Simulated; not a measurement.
# Formation energy of C_Mg in MgF₂

C on a Mg site (C_Mg) in MgF₂ (P4₂/mnm), in a supercell of 72 atoms. The energies are PBEsol results of an electronic-structure code. Formation energies are given with chemical potentials of the pure elements. For Mg that is the Mg-rich limit. Other conditions shift all charge states alike, by an amount that depends on the compounds of C too. The solid line is the lowest formation energy, dotted lines continue each charge state, and the slope is the charge.

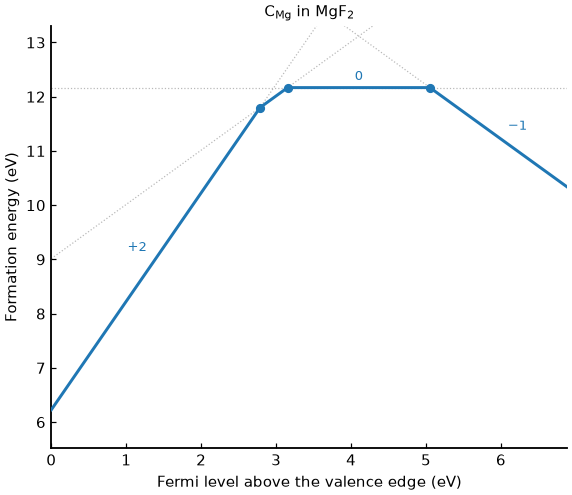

From the valence edge to the conduction edge the lowest charge state goes +2 → +1 → 0 → −1. The transition levels are ε(+2/+1) = 2.79 eV, ε(+1/0) = 3.15 eV and ε(0/−1) = 5.05 eV, counted from the valence edge.

Charge states from +2 to −1 were run. Charged states carry corrections for the periodic images and the potential's zero, of up to 1.21 eV. PBEsol gives a gap of 6.89 eV, probably less than the measured one, and it can misplace deep levels by an eV or more. C is taken from the pure element. If one of its compounds is more stable under these conditions, the defect costs more, by the same amount in every charge state.

Values given without a source come from calculations.

Measured cost of this study's runs, whether or not they are used above, all on 4 threads of Arm Neoverse V1, shared host:

| run | level | formula | atoms | charge | k-mesh | cutoff | runs | wall time |
| --- | --- | --- | --- | --- | --- | --- | --- | --- |
| relaxation of atoms | PBEsol, spin-polarised | Mg23CF48 | 72 | -1 | 1×1×1 | 420 eV | 1 | 8.3 min |
| relaxation of atoms | PBEsol | Mg23CF48 | 72 | 0 | 1×1×1 | 420 eV | 1 | 3.1 min |
| relaxation of atoms | PBEsol, spin-polarised | Mg23CF48 | 72 | +1 | 1×1×1 | 420 eV | 1 | 7.4 min |
| relaxation of atoms | PBEsol | Mg23CF48 | 72 | +2 | 1×1×1 | 420 eV | 1 | 4.6 min |
| relaxation of atoms | PBEsol, spin-polarised | Mg23CF48 | 72 | +2 | 1×1×1 | 420 eV | 1 | 9.3 min |
| relaxation of atoms | PBEsol | MgF2 | 18 | 0 | 2×2×1 | 420 eV | 1 | 2.2 s |
| SCF and bands | PBEsol | MgF2 | 6 | 0 | 6×6×9 | 420 eV | 2 | 3.2 s each |
| SCF and fields at the nuclei, from a saved state | PBEsol, spin-polarised | Mg23CF48 | 72 | -1 | 2×2×2 | 420 eV | 1 | 3.1 min |
| SCF, from a saved state | PBEsol | Mg23CF48 | 72 | 0 | 2×2×2 | 420 eV | 5 | 86 s to 1.8 min each |
| SCF and fields at the nuclei, from a saved state | PBEsol, spin-polarised | Mg23CF48 | 72 | +1 | 2×2×2 | 420 eV | 1 | 2.9 min |
| SCF, from a saved state | PBEsol | Mg23CF48 | 72 | +2 | 2×2×2 | 420 eV | 1 | 85 s |
| SCF and fields at the nuclei, from a saved state | PBEsol, spin-polarised | Mg23CF48 | 72 | +2 | 2×2×2 | 420 eV | 1 | 4.1 min |
| SCF | PBEsol | MgF2 | 18 | 0 | 4×4×2 | 420 eV | 1 | 1.7 s |
| place-levels (post-processing) | PBEsol | Mg23CF48 | 72 | 0 | – | – | 1 | 0.66 s |

Each time is that of one step. Some steps read the files of earlier runs, which need not all be listed here.
